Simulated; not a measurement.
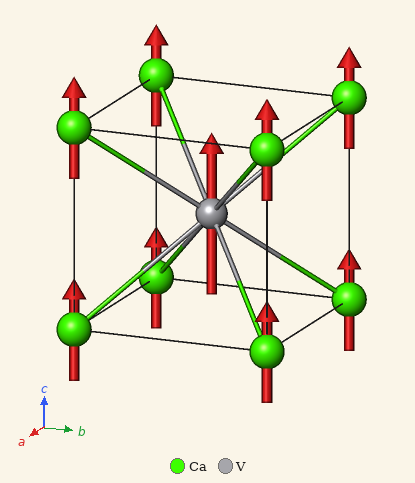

Figure: ball-and-stick view slightly off an axis. The simulation cell is outlined; an atom on or near a face, edge or corner is repeated at each equivalent position. Arrows are the site magnetic moments above 0.25 μB; longer means larger, and red and blue are up and down (without spin-orbit coupling the axis itself is arbitrary).

This is the state reached for CaV. The calculation used DFT PBE, scalar-relativistic, plane waves, PAW, with E_cut = 420 eV, a 12×12×12 k-point grid, Gaussian smearing of 0.1 eV, collinear spins.

Q: What do the arrows say about the order?

A: Ferromagnetic (within this cell). Site moments: 1 Ca +0.3 μB and 1 V +3.3 μB. The net spin moment of the whole cell is 4.4 μB, including what lies between the atoms and on sites without an arrow.

The cell started as a structure listed in the Materials Project, with elements exchanged, so it need not be a known form of the compound. The structure drawn was relaxed with DFT PBE, scalar-relativistic, plane waves, PAW.

Cost: the PBE cell relaxation behind this (2 atoms in its input) took 19 s (wall time) on one thread (processor not recorded). The command was `dft run input.yaml --threads 1 --pin off --max-ram 1331MiB --backend cpu --events-out ev --progress --plain --runs-dir out`. The program was a development build.
